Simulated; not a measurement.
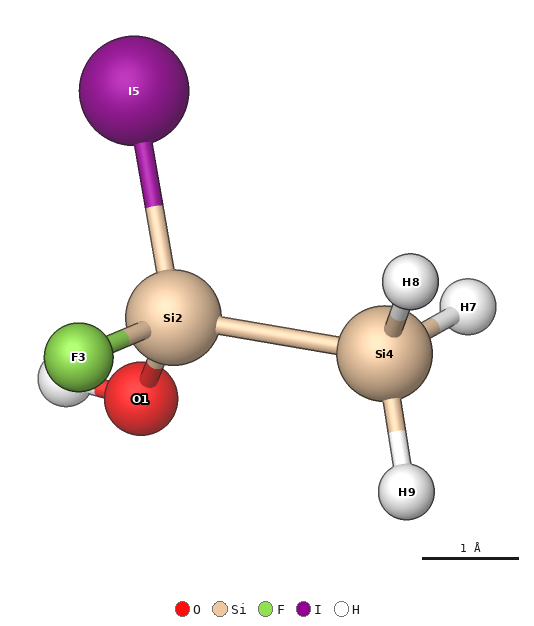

*The structure as given in the input (ball-and-stick view, seen at a tilt; atoms are numbered from 1 in the order of the input).*

Bond lengths as drawn: F–Si 1.60 Å, H–O 0.96 Å, H–Si 1.48 to 1.49 Å, I–Si 2.45 Å, O–Si 1.63 Å and Si–Si 2.33 Å.

**Run report: Si₂H₄IOF, molecular dynamics**

Si₂H₄IOF, SMILES O[Si](F)([SiH3])I, computed with RKS revPBE/def2-SVP.

The geometry comes from this level: PBE0-D4/def2-TZVP. Figures and captions count atoms from 1; the log counts them from 0 in places.

Log:
```
Functional definition: revPBE
  name "revPBE"
  cite "Zhang & Yang, Phys. Rev. Lett. 80, 890 (1998) doi:10.1103/PhysRevLett.80.890"
  cite "Perdew, Burke & Ernzerhof, Phys. Rev. Lett. 77, 3865 (1996) doi:10.1103/PhysRevLett.77.3865"
  parameter kappa = 1.245
  parameter beta = 0.06672455060314922
  exchange = pbe_x(kappa = kappa, mu = beta*pi^2/3)
  correlation = pbe_c(beta = beta)
1231 factors; their error is unknown
mean field evaluation 1: about -28669.9695 eV, gradient 6.0e1 eV
mean field evaluation 2: about -28636.7047 eV, gradient 1.4e2 eV
mean field evaluation 4: about -28675.9830 eV, gradient 1.3e1 eV
mean field evaluation 8: about -28676.2437 eV, gradient 1.3e-1 eV
mean field evaluation 16: about -28676.1670 eV, gradient 8.3e-5 eV
mean field -28676.16697543 eV, -1053.8296989431 hartree, gradient 1.8e-5 eV, S^2 0.000000; 0 other end points of the search recorded, 0 dependent functions left out
the calculation of the forces begins
reference -28676.16701930 eV, -1053.8297005550 hartree; 37, 37 occupied and 73, 73 virtual orbitals, 1231 factors
md step     0: t =     0.00 fs  T =   700.0 K  F+E_penalty+E_count = -28676.16697543 eV  E_kin = 0.633374 eV  conserved = -28675.53360144 eV  (27 SCF iters)
these checks for a lower state are left out or cut short: starts, cluster_reference, orbital_swaps, neighbouring_geometries, increment
1231 factors; their error is unknown
mean field -28676.17471538 eV, -1053.8299833809 hartree, gradient 8.6e-6 eV, S^2 0.000000; 0 other end points of the search recorded, 0 dependent functions left out
the calculation of the forces begins
reference -28676.17475927 eV, -1053.8299849939 hartree; 37, 37 occupied and 73, 73 virtual orbitals, 1231 factors
md step     1: t =     0.50 fs  T =   708.4 K  F+E_penalty+E_count = -28676.17471538 eV  E_kin = 0.640982 eV  conserved = -28675.53373382 eV  (30 SCF iters)
[... from here on the SCF iterations and repeated set-up lines of each step are left out, up to the last step ...]
md step     2: t =     1.00 fs  T =   705.2 K  F+E_penalty+E_count = -28676.17171535 eV  E_kin = 0.638070 eV  conserved = -28675.53364492 eV  (30 SCF iters)
md step     3: t =     1.50 fs  T =   691.7 K  F+E_penalty+E_count = -28676.15927256 eV  E_kin = 0.625873 eV  conserved = -28675.53339930 eV  (30 SCF iters)
md step     4: t =     2.00 fs  T =   672.0 K  F+E_penalty+E_count = -28676.14115065 eV  E_kin = 0.608042 eV  conserved = -28675.53310838 eV  (30 SCF iters)
md step     5: t =     2.50 fs  T =   651.0 K  F+E_penalty+E_count = -28676.12188333 eV  E_kin = 0.589011 eV  conserved = -28675.53287278 eV  (30 SCF iters)
md step     6: t =     3.00 fs  T =   632.6 K  F+E_penalty+E_count = -28676.10517301 eV  E_kin = 0.572413 eV  conserved = -28675.53275965 eV  (30 SCF iters)
md step     7: t =     3.50 fs  T =   618.9 K  F+E_penalty+E_count = -28676.09281826 eV  E_kin = 0.560028 eV  conserved = -28675.53279053 eV  (30 SCF iters)
md step     8: t =     4.00 fs  T =   609.4 K  F+E_penalty+E_count = -28676.08433738 eV  E_kin = 0.551390 eV  conserved = -28675.53294717 eV  (30 SCF iters)
md step     9: t =     4.50 fs  T =   601.3 K  F+E_penalty+E_count = -28676.07728149 eV  E_kin = 0.544113 eV  conserved = -28675.53316831 eV  (30 SCF iters)
md step    10: t =     5.00 fs  T =   591.1 K  F+E_penalty+E_count = -28676.06821666 eV  E_kin = 0.534856 eV  conserved = -28675.53336079 eV  (30 SCF iters)
md step    11: t =     5.50 fs  T =   575.6 K  F+E_penalty+E_count = -28676.05420289 eV  E_kin = 0.520779 eV  conserved = -28675.53342395 eV  (30 SCF iters)
md step    12: t =     6.00 fs  T =   553.7 K  F+E_penalty+E_count = -28676.03433371 eV  E_kin = 0.501031 eV  conserved = -28675.53330226 eV  (30 SCF iters)
md step    13: t =     6.50 fs  T =   527.7 K  F+E_penalty+E_count = -28676.01053093 eV  E_kin = 0.477490 eV  conserved = -28675.53304133 eV  (30 SCF iters)
md step    14: t =     7.00 fs  T =   501.7 K  F+E_penalty+E_count = -28675.98678514 eV  E_kin = 0.453992 eV  conserved = -28675.53279286 eV  (30 SCF iters)
md step    15: t =     7.50 fs  T =   479.8 K  F+E_penalty+E_count = -28675.96684978 eV  E_kin = 0.434127 eV  conserved = -28675.53272275 eV  (30 SCF iters)
md step    16: t =     8.00 fs  T =   463.0 K  F+E_penalty+E_count = -28675.95177535 eV  E_kin = 0.418894 eV  conserved = -28675.53288115 eV  (30 SCF iters)
md step    17: t =     8.50 fs  T =   448.7 K  F+E_penalty+E_count = -28675.93918521 eV  E_kin = 0.406029 eV  conserved = -28675.53315626 eV  (30 SCF iters)
md step    18: t =     9.00 fs  T =   432.7 K  F+E_penalty+E_count = -28675.92491851 eV  E_kin = 0.391549 eV  conserved = -28675.53336919 eV  (28 SCF iters)
md step    19: t =     9.50 fs  T =   411.5 K  F+E_penalty+E_count = -28675.90570739 eV  E_kin = 0.372305 eV  conserved = -28675.53340207 eV  (29 SCF iters)
md step    20: t =    10.00 fs  T =   384.3 K  F+E_penalty+E_count = -28675.88100951 eV  E_kin = 0.347759 eV  conserved = -28675.53325037 eV  (30 SCF iters)
md step    21: t =    10.50 fs  T =   353.9 K  F+E_penalty+E_count = -28675.85316199 eV  E_kin = 0.320174 eV  conserved = -28675.53298789 eV  (30 SCF iters)
md step    22: t =    11.00 fs  T =   324.4 K  F+E_penalty+E_count = -28675.82627359 eV  E_kin = 0.293560 eV  conserved = -28675.53271396 eV  (30 SCF iters)
md step    23: t =    11.50 fs  T =   300.8 K  F+E_penalty+E_count = -28675.80467785 eV  E_kin = 0.272165 eV  conserved = -28675.53251309 eV  (30 SCF iters)
md step    24: t =    12.00 fs  T =   286.4 K  F+E_penalty+E_count = -28675.79157074 eV  E_kin = 0.259130 eV  conserved = -28675.53244065 eV  (30 SCF iters)
md step    25: t =    12.50 fs  T =   282.5 K  F+E_penalty+E_count = -28675.78811005 eV  E_kin = 0.255593 eV  conserved = -28675.53251670 eV  (30 SCF iters)
md step    26: t =    13.00 fs  T =   287.8 K  F+E_penalty+E_count = -28675.79309286 eV  E_kin = 0.260370 eV  conserved = -28675.53272247 eV  (30 SCF iters)
md step    27: t =    13.50 fs  T =   298.7 K  F+E_penalty+E_count = -28675.80328408 eV  E_kin = 0.270289 eV  conserved = -28675.53299521 eV  (30 SCF iters)
md step    28: t =    14.00 fs  T =   310.8 K  F+E_penalty+E_count = -28675.81443645 eV  E_kin = 0.281200 eV  conserved = -28675.53323681 eV  (30 SCF iters)
md step    29: t =    14.50 fs  T =   320.0 K  F+E_penalty+E_count = -28675.82284519 eV  E_kin = 0.289503 eV  conserved = -28675.53334242 eV  (30 SCF iters)
these checks for a lower state are left out or cut short: starts, cluster_reference, orbital_swaps, neighbouring_geometries, increment
1231 factors; their error is unknown
mean field -28675.82693601 eV, -1053.8172027249 hartree, gradient 1.4e-5 eV, S^2 0.000000; 0 other end points of the search recorded, 0 dependent functions left out
the calculation of the forces begins
reference -28675.82697851 eV, -1053.8172042864 hartree; 37, 37 occupied and 73, 73 virtual orbitals, 1231 factors
1231 factors; their error is unknown
mean field evaluation 256: about -28675.9029 eV, gradient 2.3e-1 eV
mean field -28675.82693601 eV, -1053.8172027249 hartree, gradient 1.4e-5 eV, S^2 0.000000; 1 other end points of the search recorded, 0 dependent functions left out
the calculation of the forces begins
reference -28675.82697851 eV, -1053.8172042864 hartree; 37, 37 occupied and 73, 73 virtual orbitals, 1231 factors
md step    30: t =    15.00 fs  T =   324.6 K  F+E_penalty+E_count = -28675.82693601 eV  E_kin = 0.293678 eV  conserved = -28675.53325830 eV  (28 SCF iters)
```

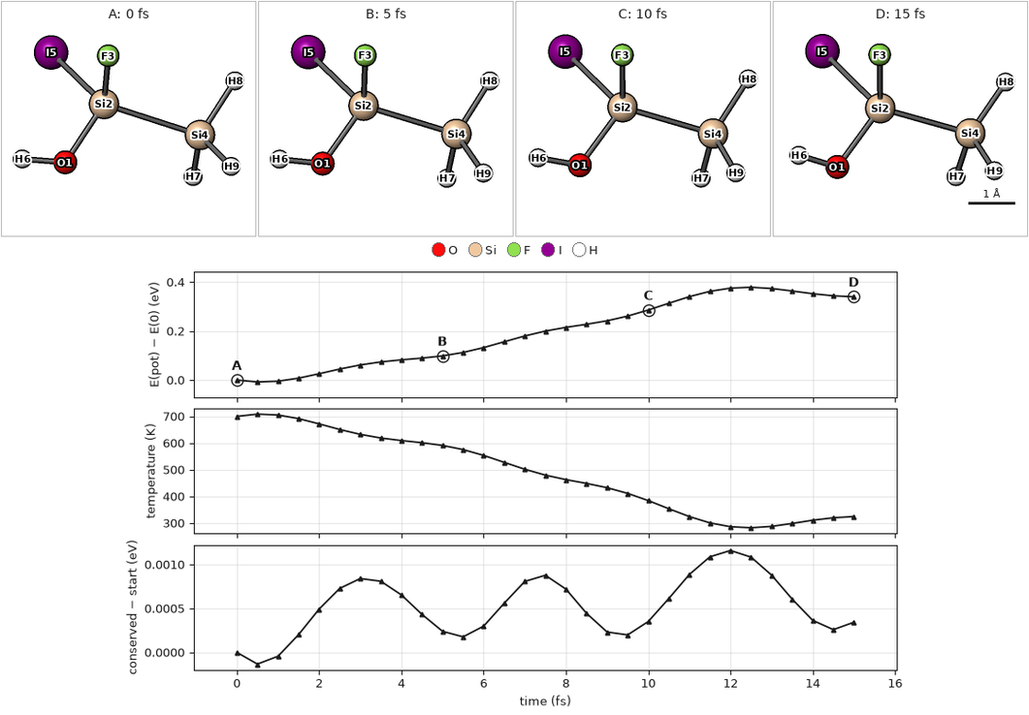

*Frames of the molecular dynamics (ball-and-stick, seen at a tilt) above the curves, on which the letters mark them.*

The trajectory kept here has 31 frames over 15 fs. The temperature starts at 700 K, ranges from 282 to 708 K and averages 357 K over the second half. The potential energy ends 0.340 eV above its first value. The conserved quantity stays within 0.0013 eV. After an unweighted best fit of the last frame on the first, the root-mean-square displacement is 0.14 Å.

```
Total energy: -28675.82697851 eV, -1053.8172042864 hartree
Atom 0 at    -0.381574     1.961316     0.309647 Å, force     0.187825    -1.565919     0.267351 eV/Å
Atom 1 at     0.242162     0.545833    -0.403979 Å, force     0.766838     3.057487    -2.764530 eV/Å
Atom 2 at     1.827614     0.871932    -0.880148 Å, force    -0.860705    -0.258604     0.511769 eV/Å
Atom 3 at     0.029352    -1.246543     0.812591 Å, force    -0.838243    -1.113011     1.091267 eV/Å
Atom 4 at    -0.855997     0.204489    -2.736188 Å, force     0.223065     0.039254     0.752621 eV/Å
Atom 5 at    -0.228271     2.761840    -0.200898 Å, force     0.098062     0.567292    -0.425753 eV/Å
Atom 6 at    -1.443634    -1.314117     0.983603 Å, force    -0.401540    -0.206702     0.031115 eV/Å
Atom 7 at     0.531221    -2.464376     0.149468 Å, force     0.331321    -0.309263    -0.064002 eV/Å
Atom 8 at     0.550785    -0.853946     2.130568 Å, force     0.493375    -0.210535     0.600162 eV/Å
Dipole moment:     0.016219    -0.063281     0.381777 e Å
```

Trajectory as extended XYZ (Å, eV, eV/Å), 11 of the 31 frames kept, from step=0 to step=30:
```
9
Properties=species:S:1:pos:R:3:forces:R:3 step=0 time_fs=0.0 energy=-28676.16698 temperature=700.0
O    -0.3935    1.8889    0.1942   -0.4470   0.5264   1.0636
Si    0.2452    0.5850   -0.5385   -0.9102  -1.0732  -0.0220
F     1.7822    0.8487   -0.8768    1.7604   0.2624  -0.3516
Si    0.0085   -1.2745    0.8476    0.0180   0.1202  -0.0696
I    -0.8428    0.2181   -2.7001   -0.2551  -0.1058  -0.4936
H    -0.5752    2.6778   -0.3212   -0.1264   0.5968  -0.3710
H    -1.4409   -1.5228    1.0486   -0.3408  -0.0794   0.0668
H     0.6345   -2.4400    0.1744    0.1464  -0.2864  -0.1386
H     0.6705   -1.0275    2.1546    0.1546   0.0391   0.3160
9
Properties=species:S:1:pos:R:3:forces:R:3 step=3 time_fs=1.5 energy=-28676.15927 temperature=691.7
O    -0.3906    1.8935    0.2037   -0.6539   1.5637   0.3132
Si    0.2460    0.5778   -0.5202   -0.8308  -0.5810  -0.4389
F     1.7830    0.8509   -0.8770    1.5722   0.2063  -0.2942
Si    0.0128   -1.2705    0.8396   -0.2877   0.4568   0.8641
I    -0.8441    0.2168   -2.7037   -0.1791  -0.0946  -0.3117
H    -0.5494    2.7211   -0.3160    0.1571  -0.6868   0.3590
H    -1.4506   -1.4955    1.0487   -0.1562  -0.0550   0.0190
H     0.5970   -2.4256    0.1637    0.3953  -0.6380  -0.2684
H     0.6496   -0.9723    2.1890   -0.0169  -0.1715  -0.2420
9
Properties=species:S:1:pos:R:3:forces:R:3 step=6 time_fs=3.0 energy=-28676.10517 temperature=632.6
O    -0.3885    1.9001    0.2136   -0.6213   1.8187  -0.0159
Si    0.2462    0.5701   -0.5022   -0.6807   0.0028  -0.8386
F     1.7856    0.8534   -0.8776    1.2925   0.1349  -0.2080
Si    0.0170   -1.2661    0.8324   -0.5672   0.5043   1.5489
I    -0.8454    0.2155   -2.7075   -0.1097  -0.0842  -0.1389
H    -0.5205    2.7509   -0.3038    0.2308  -1.2455   0.6204
H    -1.4636   -1.4693    1.0491    0.0808  -0.0325  -0.0364
H     0.5677   -2.4246    0.1474    0.4892  -0.7290  -0.2608
H     0.6285   -0.9209    2.2183   -0.1143  -0.3696  -0.6707
9
Properties=species:S:1:pos:R:3:forces:R:3 step=9 time_fs=4.5 energy=-28676.07728 temperature=601.3
O    -0.3873    1.9090    0.2236   -0.3862   0.9800   0.2070
Si    0.2458    0.5624   -0.4849   -0.4916   0.6415  -1.2084
F     1.7897    0.8561   -0.8784    0.9527   0.0572  -0.0987
Si    0.0207   -1.2614    0.8263   -0.7354   0.1734   1.8384
I    -0.8468    0.2141   -2.7112   -0.0465  -0.0721   0.0251
H    -0.4870    2.7555   -0.2793    0.1305  -0.7493   0.2783
H    -1.4749   -1.4439    1.0488    0.2762  -0.0258  -0.0866
H     0.5487   -2.4388    0.1258    0.4156  -0.4912  -0.0780
H     0.6051   -0.8773    2.2335   -0.1153  -0.5138  -0.8772
9
Properties=species:S:1:pos:R:3:forces:R:3 step=12 time_fs=6.0 energy=-28676.03433 temperature=553.7
O    -0.3866    1.9193    0.2339   -0.1143  -0.6349   0.8239
Si    0.2451    0.5552   -0.4685   -0.2800   1.2846  -1.5604
F     1.7949    0.8588   -0.8794    0.5889  -0.0214   0.0229
Si    0.0239   -1.2565    0.8215   -0.8026  -0.4036   1.7838
I    -0.8481    0.2128   -2.7150    0.0103  -0.0583   0.1773
H    -0.4507    2.7454   -0.2494    0.0010   0.5204  -0.4787
H    -1.4804   -1.4191    1.0466    0.3679  -0.0390  -0.1220
H     0.5385   -2.4632    0.1026    0.2575  -0.0644   0.1971
H     0.5793   -0.8446    2.2302   -0.0289  -0.5833  -0.8440
9
Properties=species:S:1:pos:R:3:forces:R:3 step=15 time_fs=7.5 energy=-28675.96685 temperature=479.8
O    -0.3860    1.9287    0.2453    0.0031  -1.6352   1.1219
Si    0.2441    0.5490   -0.4533   -0.0499   1.8737  -1.9107
F     1.8007    0.8615   -0.8803    0.2358  -0.0976   0.1431
Si    0.0264   -1.2520    0.8182   -0.8242  -1.0232   1.4915
I    -0.8495    0.2114   -2.7187    0.0601  -0.0448   0.3118
H    -0.4141    2.7456   -0.2294    0.0027   1.2188  -0.8926
H    -1.4783   -1.3952    1.0419    0.3313  -0.0692  -0.1366
H     0.5339   -2.4890    0.0836    0.1086   0.3451   0.4440
H     0.5530   -0.8244    2.2091    0.1327  -0.5676  -0.5724
9
Properties=species:S:1:pos:R:3:forces:R:3 step=18 time_fs=9.0 energy=-28675.92492 temperature=432.7
O    -0.3855    1.9361    0.2581    0.0253  -0.9554   0.5432
Si    0.2432    0.5443   -0.4396    0.1878   2.3657  -2.2492
F     1.8068    0.8640   -0.8810   -0.0816  -0.1670   0.2513
Si    0.0283   -1.2482    0.8160   -0.8386  -1.5486   1.0415
I    -0.8508    0.2100   -2.7224    0.1023  -0.0323   0.4253
H    -0.3774    2.7691   -0.2269    0.0604   0.3068  -0.3870
H    -1.4692   -1.3728    1.0342    0.1739  -0.1092  -0.1285
H     0.5317   -2.5076    0.0741    0.0176   0.6055   0.5879
H     0.5297   -0.8163    2.1761    0.3527  -0.4656  -0.0847
9
Properties=species:S:1:pos:R:3:forces:R:3 step=21 time_fs=10.5 energy=-28675.85316 temperature=353.9
O    -0.3849    1.9422    0.2717    0.1198   0.1310  -0.2304
Si    0.2423    0.5413   -0.4277    0.4067   2.7425  -2.5335
F     1.8129    0.8664   -0.8815   -0.3526  -0.2223   0.3436
Si    0.0296   -1.2456    0.8146   -0.8552  -1.8952   0.5534
I    -0.8522    0.2086   -2.7260    0.1384  -0.0188   0.5220
H    -0.3395    2.7988   -0.2325    0.0202  -0.9484   0.3316
H    -1.4564   -1.3527    1.0238   -0.0616  -0.1497  -0.0997
H     0.5300   -2.5136    0.0770   -0.0022   0.6669   0.6024
H     0.5140   -0.8180    2.1414    0.5864  -0.3060   0.5106
9
Properties=species:S:1:pos:R:3:forces:R:3 step=24 time_fs=12.0 energy=-28675.79157 temperature=286.4
O    -0.3841    1.9484    0.2849    0.2506   0.4161  -0.5647
Si    0.2418    0.5405   -0.4177    0.5807   2.9935  -2.7197
F     1.8185    0.8686   -0.8815   -0.5741  -0.2572   0.4188
Si    0.0302   -1.2445    0.8136   -0.8618  -1.9658   0.2724
I    -0.8535    0.2073   -2.7295    0.1698  -0.0025   0.6074
H    -0.3013    2.8095   -0.2317   -0.0614  -1.3509   0.5964
H    -1.4450   -1.3358    1.0113   -0.2955  -0.1814  -0.0568
H     0.5284   -2.5055    0.0926    0.0502   0.5156   0.4833
H     0.5108   -0.8265    2.1175    0.7415  -0.1674   0.9629
9
Properties=species:S:1:pos:R:3:forces:R:3 step=27 time_fs=13.5 energy=-28675.80328 temperature=298.7
O    -0.3830    1.9551    0.2975    0.3001  -0.2842  -0.3429
Si    0.2417    0.5420   -0.4097    0.6992   3.1034  -2.7915
F     1.8235    0.8704   -0.8811   -0.7444  -0.2688   0.4756
Si    0.0301   -1.2449    0.8129   -0.8495  -1.6809   0.4586
I    -0.8548    0.2059   -2.7329    0.1979   0.0171   0.6845
H    -0.2643    2.7928   -0.2190   -0.0594  -0.7151   0.2822
H    -1.4398   -1.3228    0.9976   -0.4303  -0.1995  -0.0101
H     0.5279   -2.4866    0.1185    0.1705   0.1634   0.2433
H     0.5232   -0.8387    2.1136    0.7159  -0.1354   1.0003
9
Properties=species:S:1:pos:R:3:forces:R:3 step=30 time_fs=15.0 energy=-28675.82694 temperature=324.6
O    -0.3816    1.9613    0.3096    0.1878  -1.5659   0.2674
Si    0.2422    0.5458   -0.4040    0.7668   3.0575  -2.7645
F     1.8276    0.8719   -0.8801   -0.8607  -0.2586   0.5118
Si    0.0294   -1.2465    0.8126   -0.8382  -1.1130   1.0913
I    -0.8560    0.2045   -2.7362    0.2231   0.0393   0.7526
H    -0.2283    2.7618   -0.2009    0.0981   0.5673  -0.4258
H    -1.4436   -1.3141    0.9836   -0.4015  -0.2067   0.0311
H     0.5312   -2.4644    0.1495    0.3313  -0.3093  -0.0640
H     0.5508   -0.8539    2.1306    0.4934  -0.2105   0.6002
```

This output came from the following input.

The input:
```yaml
crystal:
  periodic: [false, false, false]
  atoms:
    - {symbol: O, position_ang: [-0.393510, 1.888870, 0.194220]}
    - {symbol: Si, position_ang: [0.245172, 0.585048, -0.538490]}
    - {symbol: F, position_ang: [1.782185, 0.848665, -0.876796]}
    - {symbol: Si, position_ang: [0.008467, -1.274493, 0.847582]}
    - {symbol: I, position_ang: [-0.842773, 0.218122, -2.700063]}
    - {symbol: H, position_ang: [-0.575224, 2.677821, -0.321228]}
    - {symbol: H, position_ang: [-1.440867, -1.522781, 1.048599]}
    - {symbol: H, position_ang: [0.634532, -2.439973, 0.174432]}
    - {symbol: H, position_ang: [0.670518, -1.027479, 2.154645]}
basis:
  gaussian: {orbitals: def2-SVP}
hamiltonian: {xc: {name: revPBE}}
md: {timestep: 0.5 fs, n_steps: 30, ensemble: nve, temperature: 700, initial_velocities: maxwell_boltzmann, seed: 357}
```

Command:
```bash
dft run in.yaml --threads 4 --pin off --events-out ev --progress --plain --max-ram 10444MiB
```

Key numbers:

```csv
quantity,value
outcome,finished
mean temperature over the second half,357 K
trajectory,"30 steps, 15 fs"
ensemble,nve
temperature in the input,700 K
time step,0.5 fs
potential energy (last step),−28675.8270 eV
SCF solution under orbital rotations (last step),stable
largest force (length of the vector) (last step),4.193 eV/Å
dipole moment (last step),1.86 D
hardware,"4 threads of Arm Neoverse V1, 23 GiB of memory available, shared host"
wall time,41 s (CPU time 2.6 min)
peak memory,0.52 GiB
```

So short a trajectory is not equilibrated.
